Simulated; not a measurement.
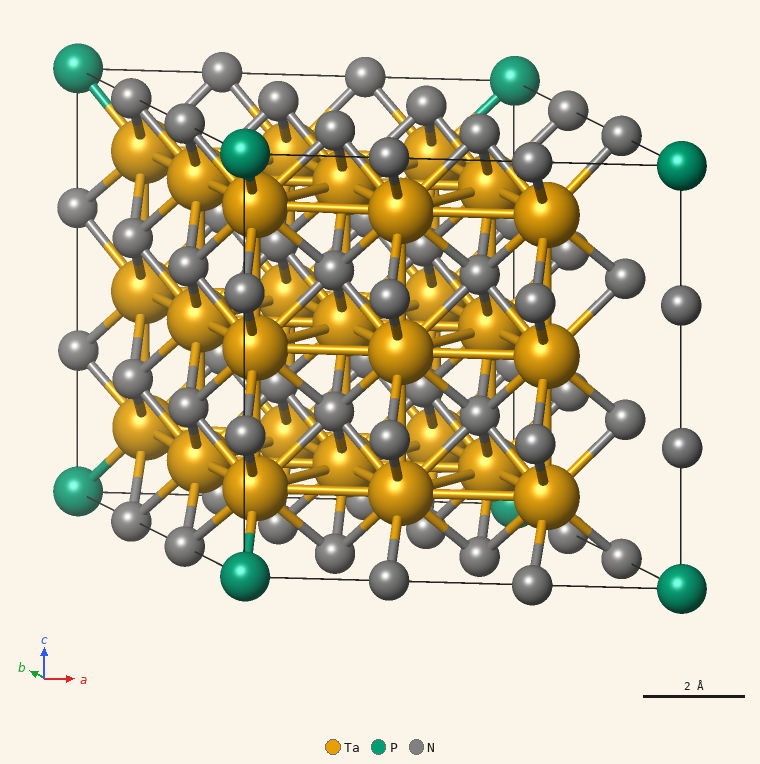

**Figure 1.** The structure as given in the input (ball-and-stick view of the cell of the calculation, seen slightly off an axis). Near neighbours in the crystal (not all of them lie inside the picture): Ta has 5 N at 2.14 to 2.33 Å, 1 P at 2.20 to 2.26 Å and 8 Ta at 2.79 to 2.99 Å; Ta has 6 N at 2.15 to 2.26 Å and 8 Ta at 2.79 to 2.99 Å; P has 6 Ta at 2.20 to 2.26 Å; N has 6 Ta at 2.14 to 2.33 Å.

Ta27PN26: geometry relaxation (part 1 of 3)

- system: Ta27PN26 (defect cell, 54 atoms in the cell)
- method: DFT PBE, scalar-relativistic, plane waves, PAW, spin-polarised

The structure derives from an entry of the Crystallography Open Database.

The input
```yaml
crystal:
  lattice:
    - [8.814, 0.0, 0.0]
    - [-4.407, 7.633148, 0.0]
    - [0.0, 0.0, 8.649]
  atoms:
    - { symbol: Ta, position: [0.1106101956, 0.2204260874, 0.1683118426], spin: 0.5 }
    - { symbol: Ta, position: [0.111111, 0.222222, 0.5] }
    - { symbol: Ta, position: [0.1118909129, 0.2255847376, 0.8364625648], spin: 0.5 }
    - { symbol: Ta, position: [0.111111, 0.555556, 0.166667] }
    - { symbol: Ta, position: [0.111111, 0.555556, 0.5] }
    - { symbol: Ta, position: [0.111111, 0.555556, 0.833333] }
    - { symbol: Ta, position: [0.1152611275, 0.8923687676, 0.1771036044], spin: 0.5 }
    - { symbol: Ta, position: [0.111111, 0.888889, 0.5] }
    - { symbol: Ta, position: [0.1105224836, 0.8873000779, 0.8317325406], spin: 0.5 }
    - { symbol: Ta, position: [0.444444, 0.222222, 0.166667] }
    - { symbol: Ta, position: [0.444444, 0.222222, 0.5] }
    - { symbol: Ta, position: [0.444444, 0.222222, 0.833333] }
    - { symbol: Ta, position: [0.444444, 0.555556, 0.166667] }
    - { symbol: Ta, position: [0.444444, 0.555556, 0.5] }
    - { symbol: Ta, position: [0.444444, 0.555556, 0.833333] }
    - { symbol: Ta, position: [0.444444, 0.888889, 0.166667] }
    - { symbol: Ta, position: [0.444444, 0.888889, 0.5] }
    - { symbol: Ta, position: [0.444444, 0.888889, 0.833333] }
    - { symbol: Ta, position: [0.777778, 0.222222, 0.166667] }
    - { symbol: Ta, position: [0.777778, 0.222222, 0.5] }
    - { symbol: Ta, position: [0.777778, 0.222222, 0.833333] }
    - { symbol: Ta, position: [0.777778, 0.555556, 0.166667] }
    - { symbol: Ta, position: [0.777778, 0.555556, 0.5] }
    - { symbol: Ta, position: [0.777778, 0.555556, 0.833333] }
    - { symbol: Ta, position: [0.781531482, 0.8925340405, 0.1664998897], spin: 0.5 }
    - { symbol: Ta, position: [0.777778, 0.888889, 0.5] }
    - { symbol: Ta, position: [0.7760633091, 0.8936476806, 0.8348072676], spin: 0.5 }
    - { symbol: P, position: [0.000821445, -0.0038707579, 0.0013573429], spin: 0.5 }
    - { symbol: "N", position: [0.0012339645, -0.0044550667, 0.3345054397] }
    - { symbol: "N", position: [0.0019054435, 0.0027580148, 0.6701768672] }
    - { symbol: "N", position: [-0.008519569, 0.3329977289, 0.0041887005] }
    - { symbol: "N", position: [0.0, 0.333333, 0.333333] }
    - { symbol: "N", position: [0.0, 0.333333, 0.666667] }
    - { symbol: "N", position: [-0.0036491974, 0.6657535408, -0.0032768759] }
    - { symbol: "N", position: [0.0, 0.666667, 0.333333] }
    - { symbol: "N", position: [0.0, 0.666667, 0.666667] }
    - { symbol: "N", position: [0.3315525818, -0.0008336299, 0.0012592013] }
    - { symbol: "N", position: [0.333333, 0.0, 0.333333] }
    - { symbol: "N", position: [0.333333, 0.0, 0.666667] }
    - { symbol: "N", position: [0.3343987915, 0.3303591553, -0.0018542377] }
    - { symbol: "N", position: [0.333333, 0.333333, 0.333333] }
    - { symbol: "N", position: [0.333333, 0.333333, 0.666667] }
    - { symbol: "N", position: [0.333333, 0.666667, 0.0] }
    - { symbol: "N", position: [0.333333, 0.666667, 0.333333] }
    - { symbol: "N", position: [0.333333, 0.666667, 0.666667] }
    - { symbol: "N", position: [0.6593521903, -0.0006934785, -0.0004771478] }
    - { symbol: "N", position: [0.666667, 0.0, 0.333333] }
    - { symbol: "N", position: [0.666667, 0.0, 0.666667] }
    - { symbol: "N", position: [0.666667, 0.333333, 0.0] }
    - { symbol: "N", position: [0.666667, 0.333333, 0.333333] }
    - { symbol: "N", position: [0.666667, 0.333333, 0.666667] }
    - { symbol: "N", position: [0.6719351547, 0.6662194701, -0.0010598203] }
    - { symbol: "N", position: [0.666667, 0.666667, 0.333333] }
    - { symbol: "N", position: [0.666667, 0.666667, 0.666667] }
magnetization:
  spin_polarized: true
basis:
  ecutwfc: 420
  fft_grid_basis: typed
kpoints:
  mp_grid: { grid: [3, 3, 2] }
hamiltonian:
  xc: pbe
  pseudopotentials: { kind: paw }
scf:
  occupations: { method: gaussian, width: 0.05 }
output:
  forces: true
  stress: false
  eigenvalues: false
  bader: false
  write_density: false
  volumetric_format: npy
  populations: true
relax:
  adjacent_minimum: "off"
  max_steps: 30
  f_tol: 0.05
```

Machine: 8 threads of Intel Xeon Gold (Sapphire Rapids), 32 GiB of memory available, shared host.

Launched with:
```bash
dft run input.yaml --threads 8 --pin off --max-ram 16384MiB --backend cpu --events-out ev --progress --plain --runs-dir out
```

Output
```
settings of this run that can trade accuracy for cost: output.eigenvalues: false. Do not mix this run's numbers with those of runs without the same settings; the input reference describes each key
Engine: dft, x86_64-unknown-linux-gnu
Pseudopotentials: kind: paw
Pseudopotential: Ta, paw, valence charge 13, recommended cutoff 420 eV (normal), Ta.paw
Pseudopotential: P, paw, valence charge 5, recommended cutoff 420 eV (normal), P.paw
Pseudopotential: N, paw, valence charge 5, recommended cutoff 420 eV (normal), N.paw
Functional definition: PBE
  parameter kappa = 0.804
  parameter beta = 0.06672455060314922
  exchange = pbe_x(kappa = kappa, mu = beta*pi^2/3)
  correlation = pbe_c(beta = beta)
Crystal: 54 atoms, lattice volume = 581.892 Å³
Basis set: ecut = 420 eV, 11435 PW (Γ), exchange–correlation on 120×120×120 points (8 copies of the dense FFT grid, shifted against one another)
Bands: 299, of which v1, the nominal top of the filled ones, is band 243 counted from 1 (242 counted from 0)
Symmetry: 1 space group operations
Space group: P1 (ITA 1), of the structure as read, at distance tolerance 8.3e-5 Å
Magnetic group: BNS 1.1 (UNI 1), of the structure as read, at distance tolerance 8.3e-5 Å
k-points: 10 of 18 (time reversal used)
Non-local potential: Ta, projectors of the file, l = 0: 3, l = 1: 2, l = 2: 2, l = 3: 1
Non-local potential: P, projectors of the file, l = 0: 2, l = 1: 2, l = 2: 2
Non-local potential: N, projectors of the file, l = 0: 2, l = 1: 2, l = 2: 1
PAW form: soft (Blöchl's): semilocal exchange-correlation on the pseudo side does not see the compensation charge
PAW one-centre angular grid: Ta, 590 points (default); XC on 64 Gauss nodes
PAW one-centre angular grid: P, 110 points (default); XC on 64 Gauss nodes
PAW one-centre angular grid: N, 110 points (default); XC on 64 Gauss nodes
Initial density: superposition of atomic densities (chi_scale 0.1, normalization cell, long waves kept (reshape's long-wave potential 0.17 eV rms))
Starting moments: Σ|m| = 3.5 μB on 7 of 54 sites
Initial wavefunctions: pseudopotential atomic-orbital guess
Functional: x = pbe(κ = 0.804, μ = 0.2195149727645171), c = pbe(β = 0.06672455060314922)
SCF iter   1: F=—  HF=-278957.398747 eV  |F-HF|=—  |Δ(HF+E_count)|=         —  Δρ=2.84e-2 (↑2.67e-2 ↓2.84e-2)  dr2=2.27e1  dr2_m=1.75e-1  M=0.308 μB ∫|m|=1.278 μB  β_m=0.30  ethr=3.10e-3  ⟨swp⟩=6.0  Hψ=23243  notcnv=0  defer=325
Mixer restart at iter 1: flushing history
preconditioner: auto → Kerker (q_TF=auto, 2.648 Å⁻¹)  [metal: Δε(μ)=0.017 eV  Ē_g=9.940 eV  σ=0.050 eV  W_gap=0.19  n_scr=198 (ndim 8)  ℏωp=25.3 eV  f_vac=0.000  D(μ)=6.52/eV (n_scr^D=20)]
spin=Collinear: Kerker preconditioning applied to the charge; magnetization (m = ρ↑ − ρ↓) channel mixes plain (no charge-response kernel on spin).
SCF iter   2: F=—  HF=-278962.296989 eV  |F-HF|=—  |Δ(HF+E_count)|=    4.90e0  Δρ=2.18e-2 (↑2.01e-2 ↓2.18e-2)  dr2=1.53e1  dr2_m=1.01e-1  M=0.234 μB ∫|m|=1.029 μB  β_m=0.65  ethr=3.10e-3  ⟨swp⟩=1.8  Hψ=6911  notcnv=0  defer=435
SCF iter   3: F=—  HF=-278967.400452 eV  |F-HF|=—  |Δ(HF+E_count)|=    5.10e0  Δρ=5.74e-3 (↑5.39e-3 ↓5.74e-3)  dr2=2.82e0  dr2_m=3.84e-3  M=0.020 μB ∫|m|=0.304 μB  β_m=0.68  ethr=3.10e-3  ⟨swp⟩=3.0  Hψ=8398  notcnv=0  defer=992
SCF iter   4: F=—  HF=-278966.773077 eV  |F-HF|=—  |Δ(HF+E_count)|=   6.27e-1  Δρ=2.28e-3 (↑2.28e-3 ↓2.06e-3)  dr2=2.16e-1  dr2_m=7.55e-4  M=-0.009 μB ∫|m|=0.046 μB  β_m=0.84  ethr=5.81e-4  ⟨swp⟩=2.9  Hψ=9294  notcnv=0  defer=971
SCF iter   5: F=—  HF=-278967.092815 eV  |F-HF|=—  |Δ(HF+E_count)|=         —  Δρ=7.08e-4 (↑7.08e-4 ↓6.83e-4)  dr2=1.81e-2  dr2_m=1.33e-5  M=0.000 μB ∫|m|=0.012 μB  β_m=0.84  ethr=4.44e-5  ⟨swp⟩=2.0  Hψ=8176  notcnv=0  defer=971
Mixer restart at iter 5: flushing history
SCF iter   6: F=—  HF=-278967.089826 eV  |F-HF|=—  |Δ(HF+E_count)|=   2.99e-3  Δρ=2.95e-4 (↑2.95e-4 ↓2.84e-4)  dr2=4.76e-3  dr2_m=1.85e-6  M=0.000 μB ∫|m|=0.005 μB  β_m=0.92  ethr=3.73e-6  ⟨swp⟩=2.1  Hψ=7481  notcnv=0  defer=971
SCF iter   7: F=—  HF=-278967.089500 eV  |F-HF|=—  |Δ(HF+E_count)|=   3.27e-4  Δρ=2.06e-4 (↑2.03e-4 ↓2.06e-4)  dr2=1.74e-3  dr2_m=4.79e-8  M=-0.000 μB ∫|m|=0.001 μB  β_m=0.83  ethr=9.79e-7  ⟨swp⟩=2.0  Hψ=8612  notcnv=0  defer=971
SCF iter   8: F=—  HF=-278967.089301 eV  |F-HF|=—  |Δ(HF+E_count)|=   1.98e-4  Δρ=6.16e-5 (↑6.16e-5 ↓6.08e-5)  dr2=6.43e-4  dr2_m=4.42e-9  M=-0.000 μB ∫|m|=0.000 μB  β_m=0.92  ethr=3.59e-7  ⟨swp⟩=2.0  Hψ=8463  notcnv=0  defer=971
SCF iter   9: F=—  HF=-278967.089223 eV  |F-HF|=—  |Δ(HF+E_count)|=   7.78e-5  Δρ=2.36e-5 (↑2.31e-5 ↓2.36e-5)  dr2=3.15e-5  dr2_m=1.45e-9  M=-0.000 μB ∫|m|=0.000 μB  β_m=0.95  ethr=1.32e-7  ⟨swp⟩=2.0  Hψ=7180  notcnv=0  defer=971
SCF iter  10: F=-278967.089220 eV  HF=-278967.089223 eV  |F-HF|=2.83e-6  |Δ(HF+E_count)|=   9.37e-7  Δρ=9.02e-6 (↑9.02e-6 ↓8.92e-6)  dr2=3.38e-6  dr2_m=5.12e-10  M=-0.000 μB ∫|m|=0.000 μB  ethr=6.48e-9  ⟨swp⟩=1.0  Hψ=14658  notcnv=0
WARN: the starting moments were not kept: the SCF closed with an absolute magnetisation of 9.7e-5 μB, where they sum to 3.5 μB in size (7 sites). That is at most 0.1 of that sum. Measured as dr2_m measures the in/out step, that magnetisation stands 1.3e-10 eV from none, at or under the dr2_threshold of 6.3e-5 eV: it is no larger than a step whose dr2_m would equal this threshold. The system may hold no moment; this SCF shows only that its start led to no more than that. To try another start: raise the starting moments (crystal.atoms[].spin, magnetization.per_species, magnetization.initial_magnetization, or on a non-collinear deck that types none of these the spinor_matrix: blocks that start its atoms; where the total moment is fixed, keep their sum and leave initial_magnetization as it is; typed ones take the place of any that the run laid by itself, positive ones on a crystal's lanthanoids without a Hubbard term where scf.initial_density.shell_occupations: [] is typed) or, if the notice of its spin-set hold's release reads "site moments contracting" or "site moments show no strong build", lengthen the hold (scf.mixing.spin_hold: { on: { confirm: 4 } }). Each may lead to a state that holds a moment. A second SCF, from the converged charge density, with the starting moments and any scf.initial_density.shell_occupations laid on it anew, would have followed, and was not run: the deck does not ask for one (magnetization.retry_lost_moments is false, the default). To let it run, set magnetization.retry_lost_moments: true and run the deck again, where that key's refused combinations let it; where memory then withholds it, that run's warning says so.
SCF 1 converged in 10 iterations: F = -278967.089220 eV  dr2 = 3.38e-6
  greatest PAW one-centre occupation: 0.999 electrons in one spin orbital (limit 2), on the Ta atom at site 6 (counted from 0), in its partial waves of l = 0
relax step   1: F+E_penalty+E_count = -278967.08921973 eV  Δ(F+E_penalty+E_count) = +0.000e0 eV  max|allowed force component| = 3.894e0 eV/Å  Δτ_max = 0.0000 Å  (10 SCF iters, dr2 threshold 6.25e-5 eV, accepted)
Initial density: handed on by an earlier stage of this run
Starting moments: Σ|m| = 3.5 μB on 7 of 54 sites; this step starts from the density that it was given
Initial wavefunctions: those handed on with the density
iter 1 solved again at ethr=6.34e-4 eV; its pass at ethr=3.10e-3 eV (dr2=3.08e0 eV) is discarded
SCF iter   1: F=—  HF=-278968.003924 eV  |F-HF|=—  |Δ(HF+E_count)|=         —  Δρ=7.74e-3 (↑6.66e-3 ↓7.74e-3)  dr2=3.17e0  dr2_m=2.59e-2  M=-0.002 μB ∫|m|=0.090 μB  β_m=0.30  ethr=6.34e-4  ⟨swp⟩=1.2  Hψ=19718  notcnv=0  defer=962
preconditioner: auto → Kerker (q_TF=auto, 2.648 Å⁻¹)  [metal: Δε(μ)=0.019 eV  Ē_g=9.788 eV  σ=0.050 eV  W_gap=0.21  n_scr=198 (ndim 8)  ℏωp=25.3 eV  f_vac=0.000  D(μ)=3.61/eV (n_scr^D=8)]
spin=Collinear: Kerker preconditioning applied to the charge; magnetization (m = ρ↑ − ρ↓) channel mixes plain (no charge-response kernel on spin).
SCF iter   2: F=—  HF=-278968.211603 eV  |F-HF|=—  |Δ(HF+E_count)|=   2.08e-1  Δρ=5.60e-3 (↑4.79e-3 ↓5.60e-3)  dr2=1.94e0  dr2_m=1.38e-2  M=-0.001 μB ∫|m|=0.068 μB  β_m=0.65  ethr=6.34e-4  ⟨swp⟩=1.1  Hψ=5982  notcnv=0  defer=967
SCF iter   3: F=—  HF=-278968.162863 eV  |F-HF|=—  |Δ(HF+E_count)|=   4.87e-2  Δρ=1.21e-3 (↑1.20e-3 ↓1.21e-3)  dr2=1.74e-1  dr2_m=3.84e-6  M=0.000 μB ∫|m|=0.005 μB  β_m=0.67  ethr=4.00e-4  ⟨swp⟩=3.0  Hψ=8409  notcnv=0  defer=972
SCF iter   4: F=—  HF=-278968.138952 eV  |F-HF|=—  |Δ(HF+E_count)|=   2.39e-2  Δρ=6.95e-4 (↑6.52e-4 ↓6.95e-4)  dr2=1.56e-2  dr2_m=1.41e-4  M=0.000 μB ∫|m|=0.006 μB  β_m=0.81  ethr=3.58e-5  ⟨swp⟩=2.1  Hψ=9107  notcnv=0  defer=968
SCF iter   5: F=—  HF=-278968.154091 eV  |F-HF|=—  |Δ(HF+E_count)|=   1.51e-2  Δρ=1.80e-4 (↑1.79e-4 ↓1.80e-4)  dr2=1.35e-3  dr2_m=9.91e-7  M=0.000 μB ∫|m|=0.001 μB  β_m=0.91  ethr=3.21e-6  ⟨swp⟩=2.0  Hψ=8212  notcnv=0  defer=968
SCF iter   6: F=—  HF=-278968.153890 eV  |F-HF|=—  |Δ(HF+E_count)|=   2.01e-4  Δρ=6.14e-5 (↑6.05e-5 ↓6.14e-5)  dr2=2.78e-4  dr2_m=2.49e-7  M=-0.000 μB ∫|m|=0.000 μB  β_m=0.94  ethr=2.78e-7  ⟨swp⟩=2.0  Hψ=8266  notcnv=0  defer=968
SCF iter   7: F=—  HF=-278968.153919 eV  |F-HF|=—  |Δ(HF+E_count)|=   2.97e-5  Δρ=3.16e-5 (↑3.16e-5 ↓3.16e-5)  dr2=5.38e-5  dr2_m=1.76e-10  M=-0.000 μB ∫|m|=0.000 μB  β_m=0.95  ethr=5.72e-8  ⟨swp⟩=2.0  Hψ=8528  notcnv=0  defer=968
SCF iter   8: F=-278968.153908 eV  HF=-278968.153916 eV  |F-HF|=7.73e-6  |Δ(HF+E_count)|=   3.71e-6  Δρ=1.58e-5 (↑1.58e-5 ↓1.58e-5)  dr2=9.24e-6  dr2_m=7.00e-10  M=-0.000 μB ∫|m|=0.000 μB  ethr=1.11e-8  ⟨swp⟩=1.0  Hψ=14738  notcnv=0
the starting moments were not kept: the SCF closed with an absolute magnetisation of 3.0e-5 μB, where they sum to 3.5 μB in size (7 sites). That is at most 0.1 of that sum. Measured as dr2_m measures the in/out step, that magnetisation stands 1.6e-11 eV from none, at or under the dr2_threshold of 1.0e-4 eV: it is no larger than a step whose dr2_m would equal this threshold.
SCF 2 converged in 8 iterations: F = -278968.153908 eV  dr2 = 9.24e-6
  greatest PAW one-centre occupation: 0.999 electrons in one spin orbital (limit 2), on the Ta atom at site 8 (counted from 0), in its partial waves of l = 0
relax step   2: F+E_penalty+E_count = -278968.15390804 eV  Δ(F+E_penalty+E_count) = -1.065e0 eV  max|allowed force component| = 2.016e0 eV/Å  Δτ_max = 0.1978 Å  (8 SCF iters, dr2 threshold 1.00e-4 eV, accepted)
SCF iter   1: F=—  HF=-278968.622869 eV  |F-HF|=—  |Δ(HF+E_count)|=         —  Δρ=3.10e-3 (↑2.73e-3 ↓3.10e-3)  dr2=5.01e-1  dr2_m=3.26e-3  M=-0.001 μB ∫|m|=0.031 μB  β_m=0.30  ethr=1.16e-3  ⟨swp⟩=4.0  Hψ=10361  notcnv=0  defer=960
preconditioner: auto → Resta (q_TF=auto, 2.648 Å⁻¹)  ε∞=7.7  [insulator: Δε(μ)=0.090 eV  Ē_g=9.805 eV  σ=0.050 eV  W_gap=0.65  n_scr=198 (ndim 8)  ℏωp=25.3 eV  f_vac=0.000  D(μ)=4.28/eV (n_scr^D=20)  ε∞_Penn≈7.7]
spin=Collinear: Resta preconditioning applied to the charge; magnetization (m = ρ↑ − ρ↓) channel mixes plain (no charge-response kernel on spin).
SCF iter   2: F=—  HF=-278968.623972 eV  |F-HF|=—  |Δ(HF+E_count)|=   1.10e-3  Δρ=2.00e-3 (↑1.75e-3 ↓2.00e-3)  dr2=1.73e-1  dr2_m=1.75e-3  M=-0.000 μB ∫|m|=0.023 μB  β_m=0.51  ethr=1.03e-4  ⟨swp⟩=1.1  Hψ=6882  notcnv=0  defer=960
SCF iter   3: F=—  HF=-278968.626575 eV  |F-HF|=—  |Δ(HF+E_count)|=   2.60e-3  Δρ=5.46e-4 (↑5.25e-4 ↓5.46e-4)  dr2=9.29e-3  dr2_m=1.48e-4  M=-0.000 μB ∫|m|=0.008 μB  β_m=0.61  ethr=3.55e-5  ⟨swp⟩=2.0  Hψ=8283  notcnv=0  defer=960
SCF iter   4: F=—  HF=-278968.624623 eV  |F-HF|=—  |Δ(HF+E_count)|=   1.95e-3  Δρ=1.28e-4 (↑1.28e-4 ↓1.25e-4)  dr2=3.22e-4  dr2_m=7.02e-7  M=-0.000 μB ∫|m|=0.001 μB  β_m=0.70  ethr=1.91e-6  ⟨swp⟩=2.0  Hψ=8276  notcnv=0  defer=960
SCF iter   5: F=—  HF=-278968.624998 eV  |F-HF|=—  |Δ(HF+E_count)|=   3.75e-4  Δρ=5.41e-5 (↑5.41e-5 ↓5.31e-5)  dr2=6.64e-5  dr2_m=6.04e-8  M=-0.000 μB ∫|m|=0.001 μB  β_m=0.78  ethr=6.63e-8  ⟨swp⟩=2.0  Hψ=8822  notcnv=0  defer=960
SCF iter   6: F=-278968.625016 eV  HF=-278968.625067 eV  |F-HF|=5.05e-5  |Δ(HF+E_count)|=   6.83e-5  Δρ=2.68e-5 (↑2.67e-5 ↓2.68e-5)  dr2=5.56e-5  dr2_m=1.76e-9  M=-0.000 μB ∫|m|=0.000 μB  ethr=1.37e-8  ⟨swp⟩=2.0  Hψ=15989  notcnv=0
the starting moments were not kept: the SCF closed with an absolute magnetisation of 1.6e-4 μB, where they sum to 3.5 μB in size (7 sites). That is at most 0.1 of that sum. Measured as dr2_m measures the in/out step, that magnetisation stands 3.7e-10 eV from none, at or under the dr2_threshold of 1.0e-4 eV: it is no larger than a step whose dr2_m would equal this threshold.
SCF 3 converged in 6 iterations: F = -278968.625016 eV  dr2 = 5.56e-5
```

Cost: the run behind this (54 atoms in its input) took 2.5 min (wall time) on 8 threads of Intel Xeon Gold 6455B (Sapphire Rapids). The machine was shared, so the time is rough. The program was a development build.
